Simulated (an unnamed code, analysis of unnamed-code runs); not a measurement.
## Charge state 0 of V_Na in Na2MoO4 (Fd-3m)

Aim: the structure, spin and electronic states of V_Na in Na2MoO4 (Fd-3m) with charge 0. The model is a cell of 56 host atoms with 1 Na taken out.

Program: the unnamed code. Level of theory: plane-wave PAW DFT, PBEsol; relaxation and single points of a defect supercell. Results are calculated unless marked as measured.

**1. The starting structure**

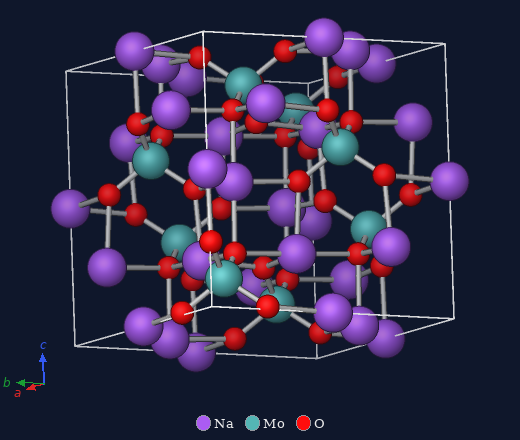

Start, viewed from a free direction; sodium purple, molybdenum teal, oxygen red. Some periodic images of atoms are drawn too.

The cell holds 55 atoms: 15 Na, 8 Mo and 32 O. Cell: a = 9.086 Å, b = 9.086 Å, c = 9.086 Å, α = 90.0°, β = 90.0°, γ = 90.0°. It derives from Na2MoO4 (space group Fd-3m). Nearest the centre at fractional (0.375, 0.625, 0.875): O53 at 2.39 Å, O24 at 2.39 Å, O43 at 2.39 Å, O33 at 2.39 Å, O49 at 2.39 Å, O29 at 2.39 Å, Na4 at 3.21 Å, Na7 at 3.21 Å.

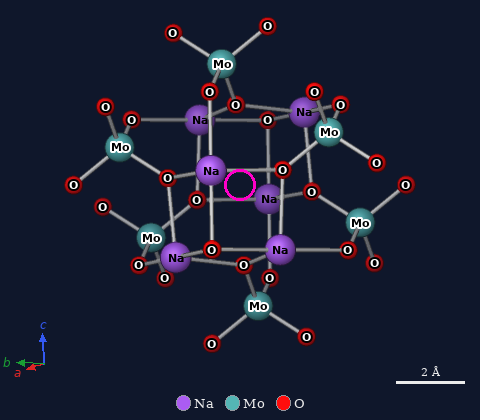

The atoms within 5 Å of the centre. A ring marks the centre wherever it is empty.

The host's dielectric constants go in as inputs: 2.94 for the electrons alone, 6.43 with the ions, from a response run on this crystal (DFPT, PBEsol) at that run's own cell.

The cell's shortest repeat is 9.1 Å.

The run is spin-polarised, with the moment locked to 1 μB.

**2. Relaxing the atoms, PBEsol**

Each atom starts 0.05 Å or so off its site in a random direction: a symmetric start keeps its symmetry, and would miss off-centre moves and Jahn–Teller distortions. Forces are taken at the zone centre alone. The electron count is odd, so at least one spin is unpaired; this run locks the moment at 1 μB.

The input, q0_M1.relax_smeared/input.yaml:

```yaml
crystal:
  lattice:
    - [9.08595436, 0.0, 0.0]
    - [0.0, 9.08595436, 0.0]
    - [0.0, 0.0, 9.08595436]
  atoms:
    - { symbol: Na, position: [0.125, 0.125, 0.125] }
    - { symbol: Na, position: [0.125, 0.625, 0.625] }
    - { symbol: Na, position: [0.625, 0.125, 0.625] }
    - { symbol: Na, position: [0.625, 0.625, 0.125] }
    - { symbol: Na, position: [0.125, 0.375, 0.375] }
    - { symbol: Na, position: [0.125, 0.875, 0.875] }
    - { symbol: Na, position: [0.625, 0.375, 0.875] }
    - { symbol: Na, position: [0.625, 0.875, 0.375] }
    - { symbol: Na, position: [0.375, 0.375, 0.125] }
    - { symbol: Na, position: [0.375, 0.875, 0.625] }
    - { symbol: Na, position: [0.875, 0.375, 0.625] }
    - { symbol: Na, position: [0.875, 0.875, 0.125] }
    - { symbol: Na, position: [0.375, 0.125, 0.375] }
    - { symbol: Na, position: [0.375, 0.625, 0.875] }
    - { symbol: Na, position: [0.875, 0.125, 0.875] }
    - { symbol: Na, position: [0.875, 0.625, 0.375] }
    - { symbol: Mo, position: [0.0, 0.0, 0.5] }
    - { symbol: Mo, position: [0.0, 0.5, 0.0] }
    - { symbol: Mo, position: [0.5, 0.0, 0.0] }
    - { symbol: Mo, position: [0.5, 0.5, 0.5] }
    - { symbol: Mo, position: [0.25, 0.25, 0.75] }
    - { symbol: Mo, position: [0.25, 0.75, 0.25] }
    - { symbol: Mo, position: [0.75, 0.25, 0.25] }
    - { symbol: Mo, position: [0.75, 0.75, 0.75] }
    - { symbol: O, position: [0.36275191, 0.36275191, 0.86275191] }
    - { symbol: O, position: [0.36275191, 0.86275191, 0.36275191] }
    - { symbol: O, position: [0.86275191, 0.36275191, 0.36275191] }
    - { symbol: O, position: [0.86275191, 0.86275191, 0.86275191] }
    - { symbol: O, position: [0.38724809, 0.11275191, 0.11275191] }
    - { symbol: O, position: [0.38724809, 0.61275191, 0.61275191] }
    - { symbol: O, position: [0.88724809, 0.11275191, 0.61275191] }
    - { symbol: O, position: [0.88724809, 0.61275191, 0.11275191] }
    - { symbol: O, position: [0.11275191, 0.11275191, 0.38724809] }
    - { symbol: O, position: [0.11275191, 0.61275191, 0.88724809] }
    - { symbol: O, position: [0.61275191, 0.11275191, 0.88724809] }
    - { symbol: O, position: [0.61275191, 0.61275191, 0.38724809] }
    - { symbol: O, position: [0.11275191, 0.38724809, 0.11275191] }
    - { symbol: O, position: [0.11275191, 0.88724809, 0.61275191] }
    - { symbol: O, position: [0.61275191, 0.38724809, 0.61275191] }
    - { symbol: O, position: [0.61275191, 0.88724809, 0.11275191] }
    - { symbol: O, position: [0.13724809, 0.13724809, 0.86275191] }
    - { symbol: O, position: [0.13724809, 0.63724809, 0.36275191] }
    - { symbol: O, position: [0.63724809, 0.13724809, 0.36275191] }
    - { symbol: O, position: [0.63724809, 0.63724809, 0.86275191] }
    - { symbol: O, position: [0.13724809, 0.36275191, 0.63724809] }
    - { symbol: O, position: [0.13724809, 0.86275191, 0.13724809] }
    - { symbol: O, position: [0.63724809, 0.36275191, 0.13724809] }
    - { symbol: O, position: [0.63724809, 0.86275191, 0.63724809] }
    - { symbol: O, position: [0.38724809, 0.38724809, 0.38724809] }
    - { symbol: O, position: [0.38724809, 0.88724809, 0.88724809] }
    - { symbol: O, position: [0.88724809, 0.38724809, 0.88724809] }
    - { symbol: O, position: [0.88724809, 0.88724809, 0.38724809] }
    - { symbol: O, position: [0.36275191, 0.13724809, 0.63724809] }
    - { symbol: O, position: [0.36275191, 0.63724809, 0.13724809] }
    - { symbol: O, position: [0.86275191, 0.13724809, 0.13724809] }
    - { symbol: O, position: [0.86275191, 0.63724809, 0.63724809] }
  supercell: [1, 1, 1]
  defects: [{ vacancy: 13 }]
basis:
  ecutwfc: 420
  xc_grid: 2
hamiltonian:
  xc: pbesol
  pseudopotentials: { kind: paw, paw: { folder: soft_1 }, xc_functional: pbe }
kpoints:
  mp_grid: { grid: [1, 1, 1] }
magnetization:
  spin_polarized: true
  initial_magnetization: 1
  spin_locking: { lock_magnetization: hard }
scf:
  occupations: { method: fermi_dirac, width: 0.01 }
  max_iter: 100
output:
  forces: true
  charged_corrections: { epsilon: 2.94, static_epsilon: 6.43 }
relax:
  f_tol: 0.01
  max_steps: 80
  random_displacement: { amplitude: 0.05, seed: 5385 }
checkpoint:
  write: "../q0_M1.relax_smeared.run"
  compress: false
  write_wavefunctions: true
  write_every: 100000
```

On the command line:

```
> dft run input.yaml --threads 4 --pin off --max-ram 7536MiB --backend cpu --events-out ev --progress --plain --runs-dir out
```

Numbers of over 12 decimals in the logs are rounded to 6 here.

What it wrote:

```text
[... repeated set-up lines and file paths are left out, and long positions are rounded to six places ...]
Engine: dft, aarch64-unknown-linux-gnu
Pseudopotentials: kind: paw
Pseudopotential: Na, paw, valence charge 9, recommended cutoff 420 eV (normal), soft_1/Na.paw
Pseudopotential: Mo, paw, valence charge 14, recommended cutoff 420 eV (normal), soft_1/Mo.paw
Pseudopotential: O, paw, valence charge 6, recommended cutoff 420 eV (normal), soft_1/O.paw
Functional definition: PBEsol
  exchange = pbesol_x
  correlation = pbesol_c
Crystal: 55 atoms, lattice volume = 750.087 Å³
Basis set: ecut = 420 eV, 14771 PW (Γ), exchange–correlation on 128×128×128 points (8 copies of the dense FFT grid, shifted against one another)
Bands: 275, of which v1, the nominal top of the filled ones, is band 220 counted from 1 (219 counted from 0)
Symmetry: 1 space group operations
k-points: 1
Non-local potential: Na, projectors of the file, l = 0: 3, l = 1: 2, l = 2: 1
Non-local potential: Mo, projectors of the file, l = 0: 3, l = 1: 2, l = 2: 2, l = 3: 1
Non-local potential: O, projectors of the file, l = 0: 2, l = 1: 2, l = 2: 1
PAW form: soft (Blöchl's): semilocal exchange-correlation on the pseudo side does not see the compensation charge
PAW frozen core: Na, regenerated for the run's functional, and the local potential with it (the file was generated under x = pbe(κ = 0.804, μ = 0.219515), c = pbe(β = 0.066725))
PAW frozen core: Mo, regenerated for the run's functional, and the local potential with it (the file was generated under x = pbe(κ = 0.804, μ = 0.219515), c = pbe(β = 0.066725))
PAW frozen core: O, regenerated for the run's functional, and the local potential with it (the file was generated under x = pbe(κ = 0.804, μ = 0.219515), c = pbe(β = 0.066725))
PAW one-centre angular grid: Na, 110 points (default); XC on 64 Gauss nodes
PAW one-centre angular grid: Mo, 590 points (default); XC on 64 Gauss nodes
PAW one-centre angular grid: O, 110 points (default); XC on 64 Gauss nodes
Initial density: superposition of atomic densities (chi_scale 0.1, normalization cell, long waves kept (reshape's long-wave potential 0.38 eV rms))
Starting moments: Σ|m| = 1 μB on 55 of 55 sites
Initial wavefunctions: pseudopotential atomic-orbital guess
Functional: x = pbesol(κ = 0.804, μ = 0.123457), c = pbesol(β = 0.046)
SCF iter   1: F=—  HF=-79261.246050 eV  |F-HF|=—  |Δ(HF+E_count)|=         —  Δρ=4.46e-2 (↑4.36e-2 ↓4.46e-2)  dr2=8.17e1  dr2_m=1.05e-1  M=1.000 μB ∫|m|=1.022 μB  β_m=0.30  ethr=3.10e-3  ⟨swp⟩=6.0  Hψ=2020  notcnv=0
preconditioner: auto → Resta (q_TF=auto, 2.495 Å⁻¹)  ε∞=4.5  [insulator: Δε(μ)=0.086 eV  Ē_g=11.628 eV  σ=0.010 eV  W_gap=0.97  n_scr=202 (ndim 8)  ℏωp=21.7 eV  f_vac=0.009  D(μ)=3.05/eV (n_scr^D=6)  ε∞_Penn≈4.5]
spin=Collinear: Resta preconditioning applied to the charge; magnetization (m = ρ↑ − ρ↓) channel mixes plain (no charge-response kernel on spin).
SCF iter   2: F=—  HF=-79271.422217 eV  |F-HF|=—  |Δ(HF+E_count)|=    1.02e1  Δρ=2.88e-2 (↑2.85e-2 ↓2.88e-2)  dr2=3.80e1  dr2_m=5.46e-2  M=1.000 μB ∫|m|=1.023 μB  β_m=0.58  ethr=3.10e-3  ⟨swp⟩=3.0  Hψ=996  notcnv=0  defer=100
SCF iter   3: F=—  HF=-79293.763613 eV  |F-HF|=—  |Δ(HF+E_count)|=    2.23e1  Δρ=8.38e-3 (↑7.79e-3 ↓8.38e-3)  dr2=2.73e0  dr2_m=2.17e-2  M=1.000 μB ∫|m|=1.137 μB  β_m=0.72  ethr=3.10e-3  ⟨swp⟩=5.0  Hψ=1001  notcnv=0  defer=100
SCF iter   4: F=—  HF=-79293.317170 eV  |F-HF|=—  |Δ(HF+E_count)|=   4.46e-1  Δρ=3.08e-3 (↑2.60e-3 ↓3.08e-3)  dr2=2.70e-1  dr2_m=1.04e-2  M=1.000 μB ∫|m|=1.211 μB  β_m=0.79  ethr=6.21e-4  ⟨swp⟩=4.0  Hψ=777  notcnv=0  defer=94
SCF iter   5: F=—  HF=-79293.442855 eV  |F-HF|=—  |Δ(HF+E_count)|=         —  Δρ=1.29e-3 (↑1.19e-3 ↓1.29e-3)  dr2=3.83e-2  dr2_m=1.86e-3  M=1.000 μB ∫|m|=1.235 μB  β_m=0.79  ethr=6.15e-5  ⟨swp⟩=4.5  Hψ=971  notcnv=0  defer=94
SCF iter   6: F=—  HF=-79293.448578 eV  |F-HF|=—  |Δ(HF+E_count)|=   5.72e-3  Δρ=4.97e-4 (↑4.62e-4 ↓4.97e-4)  dr2=6.69e-3  dr2_m=1.83e-4  M=1.000 μB ∫|m|=1.238 μB  β_m=0.90  ethr=8.73e-6  ⟨swp⟩=4.0  Hψ=764  notcnv=0  defer=94
SCF iter   7: F=—  HF=-79293.452378 eV  |F-HF|=—  |Δ(HF+E_count)|=   3.80e-3  Δρ=1.99e-4 (↑1.95e-4 ↓1.99e-4)  dr2=7.10e-4  dr2_m=2.76e-5  M=1.000 μB ∫|m|=1.240 μB  β_m=0.89  ethr=1.52e-6  ⟨swp⟩=2.0  Hψ=800  notcnv=0  defer=94
SCF iter   8: F=—  HF=-79293.452708 eV  |F-HF|=—  |Δ(HF+E_count)|=   3.30e-4  Δρ=7.26e-5 (↑6.43e-5 ↓7.26e-5)  dr2=1.04e-4  dr2_m=5.00e-6  M=1.000 μB ∫|m|=1.240 μB  β_m=0.89  ethr=1.62e-7  ⟨swp⟩=2.0  Hψ=822  notcnv=0  defer=94
SCF iter   9: F=—  HF=-79293.452787 eV  |F-HF|=—  |Δ(HF+E_count)|=   7.89e-5  Δρ=2.76e-5 (↑2.18e-5 ↓2.76e-5)  dr2=1.79e-5  dr2_m=1.23e-6  M=1.000 μB ∫|m|=1.240 μB  β_m=0.95  ethr=2.36e-8  ⟨swp⟩=2.0  Hψ=806  notcnv=0  defer=94
SCF iter  10: F=—  HF=-79293.452804 eV  |F-HF|=—  |Δ(HF+E_count)|=   1.69e-5  Δρ=8.60e-6 (↑7.60e-6 ↓8.60e-6)  dr2=3.04e-6  dr2_m=3.99e-8  M=1.000 μB ∫|m|=1.239 μB  β_m=0.97  ethr=4.07e-9  ⟨swp⟩=2.0  Hψ=839  notcnv=0  defer=94
SCF iter  11: F=—  HF=-79293.452808 eV  |F-HF|=—  |Δ(HF+E_count)|=   4.05e-6  Δρ=8.69e-6 (↑4.55e-6 ↓8.69e-6)  dr2=1.18e-6  dr2_m=8.18e-8  M=1.000 μB ∫|m|=1.239 μB  β_m=0.94  ethr=6.91e-10  ⟨swp⟩=2.0  Hψ=804  notcnv=0  defer=94
SCF iter  12: F=—  HF=-79293.452808 eV  |F-HF|=—  |Δ(HF+E_count)|=   6.98e-7  Δρ=2.75e-6 (↑2.69e-6 ↓2.75e-6)  dr2=1.89e-7  dr2_m=7.01e-9  M=1.000 μB ∫|m|=1.239 μB  β_m=0.93  ethr=2.69e-10  ⟨swp⟩=2.0  Hψ=800  notcnv=0  defer=94
SCF iter  13: F=—  HF=-79293.452808 eV  |F-HF|=—  |Δ(HF+E_count)|=   1.79e-7  Δρ=5.21e-6 (↑1.07e-6 ↓5.21e-6)  dr2=3.99e-7  dr2_m=3.61e-8  M=1.000 μB ∫|m|=1.239 μB  β_m=0.92  ethr=4.29e-11  ⟨swp⟩=1.0  Hψ=1448  notcnv=0
SCF iter  14: F=-79293.452808 eV  HF=-79293.452808 eV  |F-HF|=3.90e-8  |Δ(HF+E_count)|=   1.03e-8  Δρ=1.84e-6 (↑5.63e-7 ↓1.84e-6)  dr2=4.84e-8  dr2_m=4.01e-9  M=1.000 μB ∫|m|=1.239 μB  ethr=4.29e-11  ⟨swp⟩=2.0  Hψ=979  notcnv=0
SCF 1 converged in 14 iterations: F = -79293.452808 eV  dr2 = 4.84e-8
  greatest PAW one-centre occupation: 0.999 electrons in one spin orbital (limit 2), on the Na atom at site 0 (counted from 0), in its partial waves of l = 0
relax step   1: F+E_penalty+E_count = -79293.45280842 eV  Δ(F+E_penalty+E_count) = +0.000e0 eV  max|allowed force component| = 3.621e0 eV/Å  Δτ_max = 0.0000 Å  (14 SCF iters, dr2 threshold 2.50e-6 eV, accepted)
[... the SCF cycles and remarks between the steps are left out from here to the last step ...]
relax step   2: F+E_penalty+E_count = -79294.72856821 eV  Δ(F+E_penalty+E_count) = -1.276e0 eV  max|allowed force component| = 9.750e-1 eV/Å  Δτ_max = 0.1256 Å  (13 SCF iters, dr2 threshold 1.00e-4 eV, accepted)
relax step   3: F+E_penalty+E_count = -79294.89580098 eV  Δ(F+E_penalty+E_count) = -1.672e-1 eV  max|allowed force component| = 1.137e-1 eV/Å  Δτ_max = 0.0927 Å  (7 SCF iters, dr2 threshold 5.94e-5 eV, accepted)
relax step   4: F+E_penalty+E_count = -79294.90696863 eV  Δ(F+E_penalty+E_count) = -1.117e-2 eV  max|allowed force component| = 6.552e-2 eV/Å  Δτ_max = 0.0307 Å  (8 SCF iters, dr2 threshold 8.08e-7 eV, accepted)
relax step   5: F+E_penalty+E_count = -79294.90831276 eV  Δ(F+E_penalty+E_count) = -1.344e-3 eV  max|allowed force component| = 8.796e-3 eV/Å  Δτ_max = 0.0105 Å  (7 SCF iters, dr2 threshold 2.68e-7 eV, accepted)
iter 1 solved again at ethr=3.64e-12 eV; its pass at ethr=3.10e-3 eV (dr2=1.60e-8 eV) is discarded
SCF iter   1: F=—  HF=-79294.908313 eV  |F-HF|=—  |Δ(HF+E_count)|=         —  Δρ=9.20e-7 (↑5.95e-7 ↓9.20e-7)  dr2=1.56e-8  dr2_m=1.26e-9  M=1.000 μB ∫|m|=1.246 μB  β_m=0.65  ethr=3.64e-12  ⟨swp⟩=1.0  Hψ=1498  notcnv=0  defer=90
SCF iter   2: F=-79294.908313 eV  HF=-79294.908313 eV  |F-HF|=6.46e-9  |Δ(HF+E_count)|=   6.17e-9  Δρ=8.84e-7 (↑4.13e-7 ↓8.84e-7)  dr2=1.33e-8  dr2_m=1.02e-9  M=1.000 μB ∫|m|=1.246 μB  ethr=3.56e-12  ⟨swp⟩=1.0  Hψ=1270  notcnv=0
the starting moments were not kept: 6 of 55 ended reversed and 0 kept their direction, counting a site from 0.1 of the cell's largest site moment. [...]
SCF 6 converged in 2 iterations: F = -79294.908313 eV  dr2 = 1.33e-8
relax step   6: F+E_penalty+E_count = -79294.90831281 eV  Δ(F+E_penalty+E_count) = -5.802e-8 eV  max|allowed force component| = 8.841e-3 eV/Å  Δτ_max = 0.0000 Å  (2 SCF iters, accepted)
NSCF: frozen V_eff on 1 k-points
the band table was solved once a step of the walk had ended and its energy, with any forces and stress, was formed, with the checks that follow a solve (1974 applications of the Hamiltonian). They found nothing against the state; [...]
SCF converged after 2 iterations
Magnetization: 1.0000 μB (220.0000 up, 219.0000 down)
Absolute magnetization: 1.2458 μB (∫|ρ↑−ρ↓|, with the PAW one-centre terms)
Spin contamination: 0.0010 ħ² per cell (⟨S²⟩ above its minimum at these occupations)
Per-site moments (μB) at R_I (Å): [(-3.941136593117434e-5, 0.981612), (-2.8770711935285976e-5, 0.962712), (-3.919842404066538e-5, 0.981594), [... 52 left out ...]
Free energy (F): -79294.908313 eV
Harris-Foulkes:  -79294.908313 eV  (|F-HF|=6.46e-9)
Internal energy: -79294.891383 eV  (E = F + TS)
E sigma→0 (E₀):  -79294.899848 eV
Entropy (-TS):   -0.016929 eV (-0.308 meV/atom)
Fermi energy:    3.886352 (↑ 6.076004, ↓ 3.886352) eV
--- Per-component energies (eV) ---
  E_band       = -5503.863136
  E_kinetic    = 10432.423999
  E_local      = -43853.320489  (includes V_loc(G=0)·N_el)
  E_nonlocal   = 7043.578727
  E_hartree    = 15162.665602
  E_xc         = -4197.627306
  E_vxc        = -5343.914605  (∫ρ·V_xc dr)
  E_paw        = -34486.937819  (= ΣΔE_a)
  E_vpaw       = -4107.990704  (= ΣTr[D̂ρ^β])
  E_aug_tail   = 0.025814  (compensation charges beyond the density's cutoff)
  E_ewald      = -29399.323932
  E_core_change = 3.624020  (= ΣΔE_core)
  E_smearing   = -0.016929  (= −TS)
  E_closure    = 0.000000  (closes the sum)
  Σ components = -79294.908313   (vs F -79294.908313, Δ=0.00e0)
--- Forces (eV/Å), atoms counted from 1 ---
  atom   1  Na    -0.00044414    -0.00003040    -0.00012259
  atom   2  Na    -0.00017947     0.00063194     0.00037171
  [... 1 atom left out ...]
  atom   4  Na     0.00087427    -0.00106570     0.00149814
  [... 1 atom left out ...]
  atom   6  Na    -0.00164343     0.00175225    -0.00127781
  atom   7  Na     0.00082753    -0.00177317     0.00132247
  [... 1 atom left out ...]
  atom   9  Na     0.00152984     0.00001511     0.00101337
  [... 14 atoms left out ...]
  atom  24  O      0.00289131     0.00196956     0.00298302
  [... 4 atoms left out ...]
  atom  29  O     -0.00060644     0.00051750     0.00205316
  [... 3 atoms left out ...]
  atom  33  O      0.00045209    -0.00050093    -0.00059798
  [... 9 atoms left out ...]
  atom  43  O     -0.00228671    -0.00029670     0.00037931
  [... 5 atoms left out ...]
  atom  49  O     -0.00145106    -0.00273251    -0.00188779
  [... 3 atoms left out ...]
  atom  53  O     -0.00136876     0.00263018     0.00007040
  [... 2 atoms left out ...]
  max |Σ_I F_I| component: 4.90e-5 eV/Å
--- Band table (eV) ---
  k-point 0 ↑: bands = ["-56.3476", "-56.3473", "-56.3004", "-56.3001", [... 267 left out ...] "13.9304", "13.9771", "13.9773", "14.0283"]
  k-point 0 ↓: bands = ["-56.3537", "-56.3533", "-56.3097", "-56.3094", [... 267 left out ...] "13.9357", "13.9846", "13.9847", "14.0353"]
--- Relaxed structure (6 steps of the walk, 6 accepted, 0 SCFs on fresh bases) ---
  F+E_penalty+E_count = -79294.90831281 eV   max|allowed force component| = 8.841e-3 eV/Å
  atoms:
    - { symbol: Na, position: [0.126204, 0.125140, 0.124055] }
    - { symbol: Na, position: [0.135550, 0.619821, 0.635264] }
    [... 1 atom left out ...]
    - { symbol: Na, position: [0.614885, 0.630525, 0.114616] }
    [... 1 atom left out ...]
    - { symbol: Na, position: [0.135608, 0.864812, 0.880406] }
    - { symbol: Na, position: [0.614959, 0.385499, 0.869528] }
    [... 1 atom left out ...]
    - { symbol: Na, position: [0.369843, 0.385395, 0.114620] }
    [... 14 atoms left out ...]
    - { symbol: O, position: [0.360805, 0.349556, 0.860475] }
    [... 4 atoms left out ...]
    - { symbol: O, position: [0.389703, 0.610704, 0.599186] }
    [... 3 atoms left out ...]
    - { symbol: O, position: [0.099585, 0.610694, 0.889452] }
    [... 9 atoms left out ...]
    - { symbol: O, position: [0.650989, 0.639623, 0.860549] }
    [... 5 atoms left out ...]
    - { symbol: O, position: [0.389687, 0.900804, 0.889434] }
    [... 3 atoms left out ...]
    - { symbol: O, position: [0.360746, 0.639534, 0.150715] }
    [... 2 atoms left out ...]
```

Run time: 79 s. Hardware: 4 threads of Arm Neoverse V1, shared host; peak memory 1.5 GiB; 5 min of CPU time.

The steps of the relaxation:

```
step  energy less that of the first step (eV)  largest force component (eV/Å)
   1                                   0.0000                          3.6208
   2                                  -1.2758                          0.9750
   3                                  -1.4430                          0.1137
   4                                  -1.4542                          0.0655
   5                                  -1.4555                          0.0088
   6                                  -1.4555                          0.0088
```

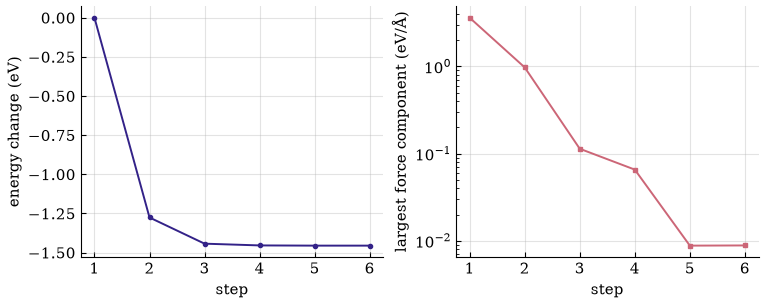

Energy and largest force along the relaxation.

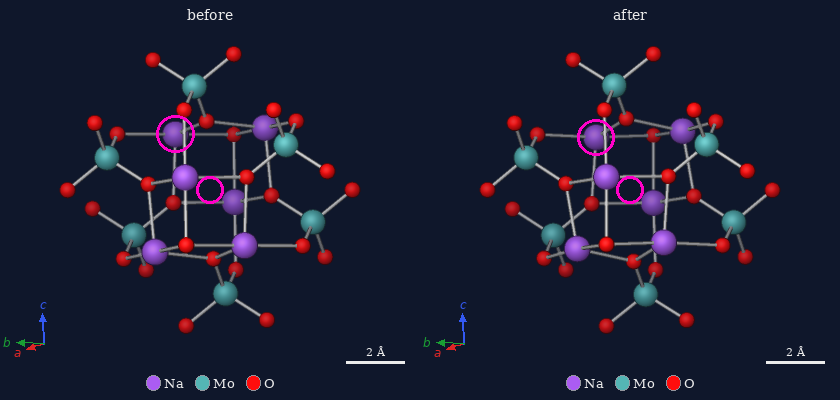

Before and after: the atoms that start within 5 Å of the centre. Na4, which moves most, is ringed if it is among them. A ring with no atom in it marks the empty centre.

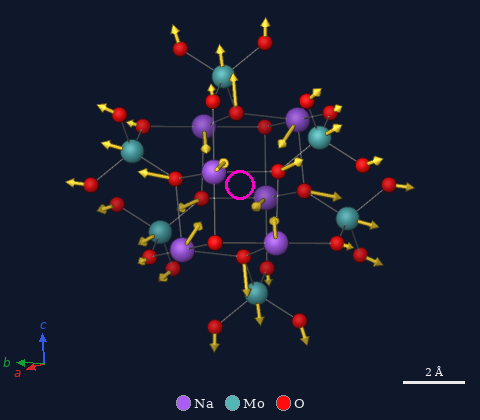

Displacements in the relaxation from the typed sites near the centre, exaggerated, the mean shift taken out; the longest in the cell stands for 0.14 Å. A ring marks the centre wherever it is empty.

The atoms that moved most (Å, from the sites as typed, ahead of the random displacement, the mean shift of all atoms taken out):

```csv
atom,dx,dy,dz,length
Na4,-0.094,0.049,-0.094,0.142
Na6,0.094,-0.094,0.049,0.142
Na10,0.049,-0.094,0.094,0.142
Na7,-0.094,0.094,-0.049,0.142
Na9,-0.049,0.093,-0.094,0.141
Na2,0.093,-0.049,0.094,0.141
O29,0.020,-0.020,-0.123,0.126
O53,-0.021,0.019,0.123,0.126
```

The largest force component ends at 0.0088 eV/Å, within the tolerance of 0.01 eV/Å. The energy fell by 1.46 eV, counted from the randomly displaced start.

The atoms nearest to the centre after the run:

| atom | distance (Å) |
| --- | --- |
| O33 | 2.509 |
| O24 | 2.509 |
| O53 | 2.512 |
| O49 | 2.513 |
| O29 | 2.513 |
| O43 | 2.515 |
| Na2 | 3.079 |
| Na6 | 3.079 |
| Na9 | 3.079 |
| Na7 | 3.081 |
| Na4 | 3.081 |
| Na10 | 3.081 |

(Part 1 of 2 ends here.)

[Logs are printed without paths, hosts, clocks, repeated set-up lines and the standing remarks that a program may print on its own settings, such as how far it seeks lower states.]

[Hosts, paths, dates, database ids (printed as entryN), source tags and the programs' standing remarks are cut or masked in the printed files.]

[A defect's name tells the site on which it was built; relaxed atoms can leave that site.]

[For some hosts the program warned that the k-mesh of the response run may be too coarse for force constants and the static dielectric constant; such warnings are not shown here.]
